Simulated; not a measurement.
# Ga_Si in SiO₂: formation energy and charge states

Ga on a Si site (Ga_Si) in SiO₂ (P3₁21), in a supercell of 72 atoms, by PBE. Formation energies are given with chemical potentials of the pure elements. For Si that is the Si-rich limit. Other conditions shift all charge states alike, by an amount that depends on the compounds of Ga too. Each straight piece belongs to one charge state, whose charge is the slope; dots mark the transition levels.

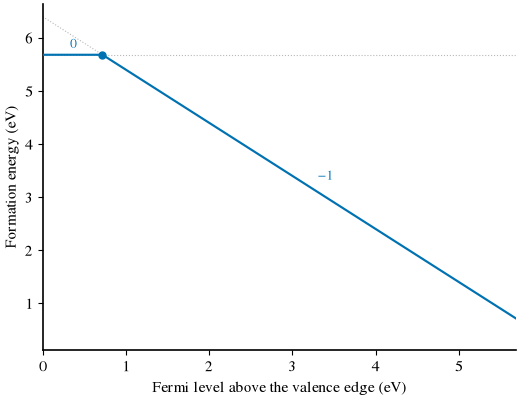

From the valence edge to the conduction edge the lowest charge state goes 0 → −1. The transition level is ε(0/−1) = 0.72 eV, counted from the valence edge.

| charge state | formation energy at the valence edge (eV) | at the conduction edge (eV) |
| --- | --- | --- |
| 0 | 5.68 | 5.68 |
| −1 | 6.40 | 0.71 |

Charge states from 0 to −1 were run. Charged states carry corrections for the periodic images and the potential's zero, of up to 0.33 eV. PBE gives a gap of 5.68 eV, probably less than the measured one, and it can misplace deep levels by an eV or more. Ga is taken from the pure element. If one of its compounds is more stable under these conditions, the defect costs more, by the same amount in every charge state.

Values given without a source come from calculations.

Measured cost of this study's runs, whether or not they are used above, all on 4 threads of Arm Neoverse V1, shared host:

| run | level | formula | atoms | charge | k-mesh | cutoff | wall time |
| --- | --- | --- | --- | --- | --- | --- | --- |
| relaxation of atoms | PBE | GaSi23O48 | 72 | -1 | 1×1×1 | 420 eV | 44 s |
| relaxation of atoms | PBE, spin-polarised | GaSi23O48 | 72 | 0 | 1×1×1 | 420 eV | 3 min |
| relaxation of atoms | PBE | SiO2 | 18 | 0 | 2×2×1 | 420 eV | 1.6 s |
| SCF, from a saved state | PBE | GaSi23O48 | 72 | -1 | 1×1×1 | 420 eV | 7.8 s |
| SCF, from a saved state | PBE, spin-polarised | GaSi23O48 | 72 | 0 | 1×1×1 | 420 eV | 31 s |
| SCF and fields at the nuclei, from a saved state | PBE, spin-polarised | GaSi23O48 | 72 | 0 | 1×1×1 | 420 eV | 21 s |
| SCF | PBE | SiO2 | 18 | 0 | 2×2×1 | 420 eV | 1.1 s |
| SCF and bands | PBE | SiO2 | 9 | 0 | 7×7×5 | 420 eV | 19 s |
| place-levels (post-processing) | PBE | GaSi23O48 | 72 | 0 | – | – | 0.25 s |

Each time is that of one step. Some steps read the files of earlier runs, which need not all be listed here.
